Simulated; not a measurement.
**Run report: Gd, single-point calculation**

- system: Gd (Fm-3m, 1 atom in the cell)
- method: DFT, PBE, all-electron LAPW, scalar-relativistic, spin-polarised

The structure derives from a Materials Project entry. It belongs to a series of runs on one base structure; here: field of 3000 T on the spins, LAPW. Figures and captions count atoms from 1; the log counts them from 0 in places.

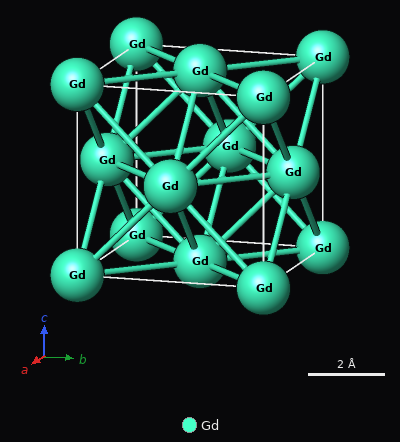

**Figure 1.** The structure as given in the input (ball-and-stick view of the cell 4 times as large as that of the calculation, set on its symmetry axes, seen slightly off an axis). Near neighbours in the crystal (not all of them lie inside the picture): Gd has 12 Gd at 3.66 Å.

### Results in brief

```csv
quantity,value
outcome,converged
space group (tolerance 0.01 Å),Fm-3m (225)
electrons in bands (core shells apart),28
free energy,−306694.6051 eV
Fermi energy,13.550 eV
net moment of the cell,8.12 μB
integrated absolute moment,8.12 μB
pressure,−0.06 GPa
largest force (length of the vector),under 0.001 eV/Å
hardware,"1 thread of Arm Neoverse V1, 24 GiB of memory available, shared host"
wall time,20 s
peak memory,0.34 GiB
```

### Input file
```yaml
crystal:
  lattice:
    - [0.0, 2.5858190855, 2.5858190855]
    - [2.5858190855, 0.0, 2.5858190855]
    - [2.5858190855, 2.5858190855, 0.0]
  atoms:
    - { symbol: Gd, position: [0.0, 0.0, 0.0], spin: 7.3 }
magnetization:
  spin_polarized: true
  magnetic_field: 3000
kpoints:
  mp_grid: { grid: [11, 11, 11] }
scf:
  occupations: { method: fermi_dirac, width: 0.05 }
  convergence: { dr2_threshold: 1.0e-10 }
hamiltonian:
  xc: pbe
  pseudopotentials: { kind: all_electron, lapw: { basis_error: 0.001 } }
output:
  forces: true
  stress: true
  eigenvalues: false
```

Launch command:
```bash
dft run input.yaml --threads 1 --pin off --max-ram 3072MiB --backend cpu --events-out ev --progress --plain --runs-dir out
```

### Output
```
settings of this run that can trade accuracy for cost: output.eigenvalues: false. Do not mix this run's numbers with those of runs without the same settings; the input reference describes each key
LAPW: plane waves up to 6.212 Å⁻¹, error target 1.0e-3 eV per atom; small_component_spin mean_spin; Gd in spheres of 1.828 Å, 28 of its electrons in bands, Dirac shells [] (how accurate: hamiltonian.pseudopotentials.lapw.basis_error, Limitations)
Engine: dft, aarch64-unknown-linux-gnu
Pseudopotentials: kind: all_electron
Pseudopotential: Gd, LAPW, valence charge 28, lapw/all_electron/scalar/gaussian/Gd, Koelling and Harmon's equation, gaussian nucleus
Functional definition: PBE
  parameter kappa = 0.804
  parameter beta = 0.06672455060314922
  exchange = pbe_x(kappa = kappa, mu = beta*pi^2/3)
  correlation = pbe_c(beta = beta)
Crystal: 1 atoms, lattice volume = 34.580 Å³
Basis set: ecut = 147.03990128902183 eV, 137 PW (Γ), exchange–correlation at level 2
Bands: 22, of which v1, the nominal top of the filled ones, is band 14 counted from 1 (13 counted from 0)
Symmetry: 48 space group operations
Space group: Fm-3m (ITA 225), of the structure as read, at distance tolerance 3.3e-5 Å
Magnetic group: BNS 225.116 (UNI 1618), of the structure as read, at distance tolerance 3.3e-5 Å
k-points: 56 of 1331
Non-local potential: Gd, projectors of the file, none
Initial density: superposition of atomic densities (chi_scale 0.1, normalization cell)
Starting moments: Σ|m| = 7.3 μB on 1 of 1 site
Magnetic field: 3000 T along the axis of the moments, on the spin alone (173.6515 meV per μB along it)
Initial wavefunctions: plane waves of lowest kinetic energy (no species holds an atomic orbital)
Functional: x = pbe(κ = 0.804, μ = 0.2195149727645171), c = pbe(β = 0.06672455060314922)
iter 1 solved again at ethr=8.81e-6 eV; its pass at ethr=1.00e-1 eV (dr2=2.47e-3 eV) is discarded
SCF iter   1: F=—  HF=-306694.593317 eV  |F-HF|=—  |Δ(HF+E_count)|=         —  Δρ=3.14e-3 (↑3.14e-3 ↓2.39e-3)  dr2=2.50e-3  dr2_m=1.90e-3  M=7.338 μB ∫|m|=7.338 μB  β_m=0.30  ethr=8.81e-6  ⟨swp⟩=3.5  Hψ=17098  notcnv=0
preconditioner: auto → Kerker (q_TF=auto, 2.634 Å⁻¹)  [metal: Δε(μ)=0.017 eV  Ē_g=12.824 eV  σ=0.050 eV  W_gap=0.09  n_scr=14 (ndim 8)  ℏωp=25.3 eV  f_vac=0.000  D(μ)=5.50/eV (n_scr^D=88)]
spin=Collinear: Kerker preconditioning applied to the charge; magnetization (m = ρ↑ − ρ↓) channel mixes plain (no charge-response kernel on spin).
SCF iter   2: F=—  HF=-306694.670146 eV  |F-HF|=—  |Δ(HF+E_count)|=   7.68e-2  Δρ=8.30e-3 (↑7.83e-3 ↓8.30e-3)  dr2=1.62e-2  dr2_m=1.73e-2  M=7.811 μB ∫|m|=7.811 μB  β_m=1.00  ethr=8.81e-6  ⟨swp⟩=3.0  Hψ=8607  notcnv=0
SCF iter   3: F=—  HF=-306694.621104 eV  |F-HF|=—  |Δ(HF+E_count)|=   4.90e-2  Δρ=4.07e-3 (↑4.02e-3 ↓4.07e-3)  dr2=1.11e-2  dr2_m=3.04e-3  M=8.013 μB ∫|m|=8.013 μB  β_m=1.00  ethr=8.81e-6  ⟨swp⟩=3.1  Hψ=7901  notcnv=0
SCF iter   4: F=—  HF=-306695.350832 eV  |F-HF|=—  |Δ(HF+E_count)|=   7.30e-1  Δρ=2.75e-2 (↑2.04e-2 ↓2.75e-2)  dr2=1.01e-1  dr2_m=1.61e-1  M=6.609 μB ∫|m|=6.609 μB  β_m=0.30  ethr=8.81e-6  ⟨swp⟩=3.0  Hψ=8675  notcnv=0
SCF iter   5: F=—  HF=-306694.640254 eV  |F-HF|=—  |Δ(HF+E_count)|=   7.11e-1  Δρ=8.29e-3 (↑6.75e-3 ↓8.29e-3)  dr2=7.98e-3  dr2_m=1.67e-2  M=8.051 μB ∫|m|=8.051 μB  β_m=1.00  ethr=8.81e-6  ⟨swp⟩=3.0  Hψ=8963  notcnv=0
SCF iter   6: F=—  HF=-306694.631781 eV  |F-HF|=—  |Δ(HF+E_count)|=   8.47e-3  Δρ=2.00e-3 (↑1.58e-3 ↓2.00e-3)  dr2=3.27e-3  dr2_m=5.17e-4  M=8.131 μB ∫|m|=8.131 μB  β_m=1.00  ethr=8.81e-6  ⟨swp⟩=3.0  Hψ=7220  notcnv=0
SCF iter   7: F=—  HF=-306694.634036 eV  |F-HF|=—  |Δ(HF+E_count)|=   2.25e-3  Δρ=1.27e-3 (↑1.09e-3 ↓1.27e-3)  dr2=2.15e-3  dr2_m=9.12e-5  M=8.163 μB ∫|m|=8.163 μB  β_m=0.30  ethr=8.81e-6  ⟨swp⟩=2.5  Hψ=6928  notcnv=0
Mixer restart at iter 7: flushing history
spin-set hold released at iteration 7 (site moments contracting): the magnetisation degrees of freedom join the quasi-Newton model from the next iteration; the mixer history was flushed
SCF iter   8: F=—  HF=-306694.605981 eV  |F-HF|=—  |Δ(HF+E_count)|=   2.81e-2  Δρ=6.30e-4 (↑6.30e-4 ↓5.38e-4)  dr2=4.47e-4  dr2_m=5.57e-5  M=8.115 μB ∫|m|=8.115 μB  β_m=0.28  ethr=7.67e-6  ⟨swp⟩=2.1  Hψ=7038  notcnv=0
SCF iter   9: F=—  HF=-306694.605277 eV  |F-HF|=—  |Δ(HF+E_count)|=         —  Δρ=4.68e-4 (↑4.56e-4 ↓4.68e-4)  dr2=4.66e-4  dr2_m=9.82e-6  M=8.126 μB ∫|m|=8.126 μB  β_m=0.51  ethr=1.60e-6  ⟨swp⟩=2.5  Hψ=7303  notcnv=0
the basis was enlarged: its passes take 211.1 KiB over the memory plan, 2 of 2 planned eigensolver slots
SCF iter  10: F=—  HF=-306694.605165 eV  |F-HF|=—  |Δ(HF+E_count)|=   1.12e-4  Δρ=3.01e-4 (↑3.01e-4 ↓2.93e-4)  dr2=1.17e-4  dr2_m=1.46e-5  M=8.115 μB ∫|m|=8.115 μB  β_m=0.43  ethr=1.60e-6  ⟨swp⟩=2.1  Hψ=7112  notcnv=0
SCF iter  11: F=—  HF=-306694.605102 eV  |F-HF|=—  |Δ(HF+E_count)|=   6.28e-5  Δρ=2.24e-4 (↑2.09e-4 ↓2.24e-4)  dr2=8.96e-5  dr2_m=4.64e-6  M=8.117 μB ∫|m|=8.117 μB  β_m=0.71  ethr=4.16e-7  ⟨swp⟩=2.0  Hψ=7148  notcnv=0
SCF iter  12: F=—  HF=-306694.605118 eV  |F-HF|=—  |Δ(HF+E_count)|=   1.60e-5  Δρ=1.10e-4 (↑6.82e-5 ↓1.10e-4)  dr2=1.46e-5  dr2_m=9.99e-7  M=8.119 μB ∫|m|=8.119 μB  β_m=0.86  ethr=3.20e-7  ⟨swp⟩=2.9  Hψ=7255  notcnv=0
SCF iter  13: F=—  HF=-306694.605118 eV  |F-HF|=—  |Δ(HF+E_count)|=   8.04e-8  Δρ=6.84e-5 (↑4.70e-5 ↓6.84e-5)  dr2=3.06e-6  dr2_m=7.32e-7  M=8.119 μB ∫|m|=8.119 μB  β_m=0.93  ethr=5.23e-8  ⟨swp⟩=2.1  Hψ=7122  notcnv=0
iter 14 solved again at ethr=5.86e-10 eV; its pass at ethr=1.09e-8 eV (dr2=1.64e-7 eV) is discarded
SCF iter  14: F=—  HF=-306694.605113 eV  |F-HF|=—  |Δ(HF+E_count)|=   5.39e-6  Δρ=3.29e-5 (↑2.67e-5 ↓3.29e-5)  dr2=1.64e-7  dr2_m=2.58e-7  M=8.119 μB ∫|m|=8.119 μB  β_m=0.96  ethr=5.86e-10  ⟨swp⟩=2.0  Hψ=11935  notcnv=0
SCF iter  15: F=—  HF=-306694.605111 eV  |F-HF|=—  |Δ(HF+E_count)|=   1.72e-6  Δρ=7.75e-6 (↑6.43e-6 ↓7.75e-6)  dr2=7.67e-9  dr2_m=1.43e-8  M=8.119 μB ∫|m|=8.119 μB  β_m=0.98  ethr=5.86e-10  ⟨swp⟩=2.5  Hψ=7202  notcnv=0
SCF iter  16: F=—  HF=-306694.605111 eV  |F-HF|=—  |Δ(HF+E_count)|=   9.42e-8  Δρ=6.38e-7 (↑6.38e-7 ↓5.58e-7)  dr2=4.50e-10  dr2_m=1.91e-11  M=8.118 μB ∫|m|=8.118 μB  β_m=0.99  ethr=2.74e-11  ⟨swp⟩=2.6  Hψ=7263  notcnv=0
SCF iter  17: F=-306694.605111 eV  HF=-306694.605111 eV  |F-HF|=5.82e-11  |Δ(HF+E_count)|=  8.15e-10  Δρ=2.42e-7 (↑2.42e-7 ↓2.25e-7)  dr2=7.36e-11  dr2_m=3.54e-12  M=8.118 μB ∫|m|=8.118 μB  ethr=2.00e-12 (applied; sched 1.61e-12)  ⟨swp⟩=2.9  Hψ=7268  notcnv=0
SCF 1 converged in 17 iterations: F = -306694.605111 eV  dr2 = 7.36e-11
```

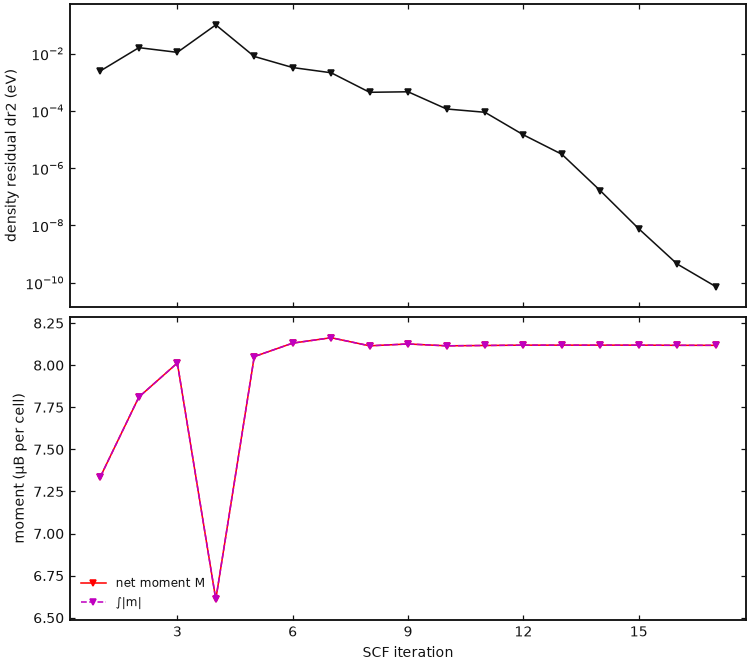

**Figure 2.** Convergence of the self-consistent field: density residual dr2 and magnetic moment against the SCF iteration. The residual falls unevenly and jumps up by a factor of two or more 2 times on the way down. The net moment goes from 7.3 to 8.1 μB per cell.

```
SCF converged after 17 iterations
Magnetization: 8.1185 μB (18.0592 up, 9.9408 down)
Absolute magnetization: 8.1185 μB (∫|ρ↑−ρ↓|)
Spin contamination: 0.0056 ħ² per cell (⟨S²⟩ above its minimum at these occupations)
Per-site moments (μB) at R_I (Å): [(7.867929030073146, 1.8284501830326039)]
Free energy (F): -306694.605111 eV
Harris-Foulkes:  -306694.605111 eV  (|F-HF|=5.82e-11)
Internal energy: -306694.592041 eV  (E = F + TS)
E sigma→0 (E₀):  -306694.598576 eV
Entropy (-TS):   -0.013070 eV (-13.070 meV/atom)
Fermi energy:    13.549748 eV
--- Per-component energies (eV) ---
  E_band       = -1285.827899
  E_kinetic    = 333373.134521
  E_xc         = -6804.593084
  E_zeeman     = -1.409786  (= −μ_B·B·M)
  E_electrostatic = -633261.723692  (all electrons and nuclei)
  E_smearing   = -0.013070  (= −TS)
  E_closure    = 0.000000  (closes the sum)
  E_atoms      = -306679.178813  (free atoms, spherical and without spin; not in F)
  Σ components = -306694.605111   (vs F -306694.605111, Δ=0.00e0)
  Basis errors (estimates in eV, not in F): energy 2.0e-4 per atom: plane waves 1.6e-4 (8.2e-5 summed), levels above the bands 3.1e-28, relativity 2.5e-7, radial functions 4.2e-5, core shells 1.6e-7; eigenvalues (radial functions only) 1.1e-6; not estimated: angular momenta, meshes, grids; target (lapw.basis_error) 1.0e-3; muffin-tin radii Gd 1.828 Å
--- Forces (eV/Å), atoms counted from 1 ---
  atom   1  Gd     0.00000000    -0.00000000     0.00000000
  max |Σ_I F_I| component: 2.47e-32 eV/Å
--- Stress (GPa, compression-positive) ---
       -0.059966      -0.000000       0.000000
       -0.000000      -0.059966       0.000000
        0.000000       0.000000      -0.059966
  P = ⅓ Tr σ = -0.0600 GPa (-0.600 kbar)
settings of this run that can trade accuracy for cost: output.eigenvalues: false. Do not mix this run's numbers with those of runs without the same settings; the input reference describes each key
```

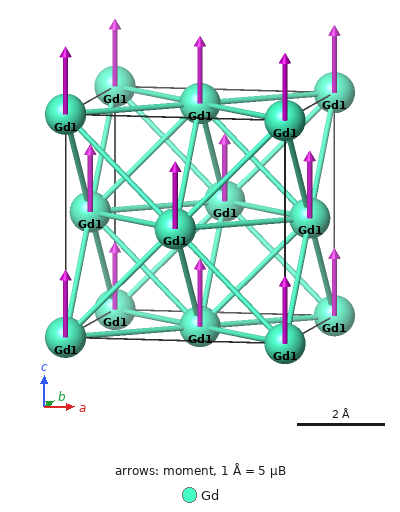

**Figure 3.** Magnetic moments of the sites as pink arrows (ball-and-stick view of the cell 4 times as large as that of the calculation, set on its symmetry axes, seen slightly off an axis; atoms are numbered from 1 in the order of the input); small moments hardly show. The run is collinear, so the axis drawn is arbitrary. Site moments: Gd1 (7.87 μB). They are counted near the atoms and needn't add up to the moment of the cell.
